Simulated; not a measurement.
# Ta on the Al site in Al₂HgS₄: how the atoms around it move

Ta on the Al site in Al₂HgS₄, a crystal with space group I4̄: charge state −1, in a supercell of 56 atoms whose total spin moment was set to 1 μB. The atoms were relaxed with PBEsol.

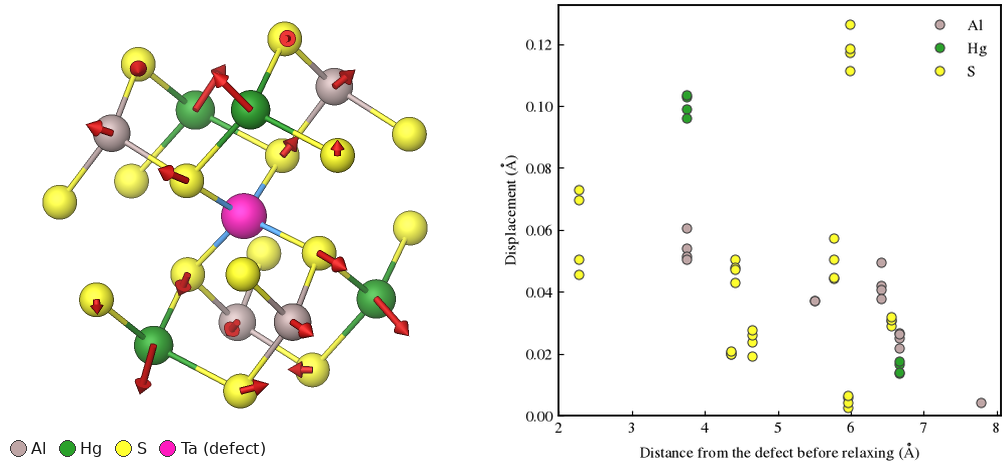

Left: the surroundings of the defect before relaxing, with arrows 14 times as long as the displacements. Right: how far each other atom moves.

The nearest neighbours of the Ta atom are four S. Their distance from it grows from 2.26 to 2.32 Å on average. The largest displacement of another atom is 0.13 Å; beyond 5.5 Å, half the shortest distance between a defect and its periodic image, no atom moves by more than 0.13 Å.

Run time: 3.3 min on 4 threads of Arm Neoverse V1, shared host (relaxation of atoms, PBEsol, spin-polarised, TaAl15Hg8S32, 56 atoms, charge -1, k-mesh 1×1×1, cutoff 420 eV).
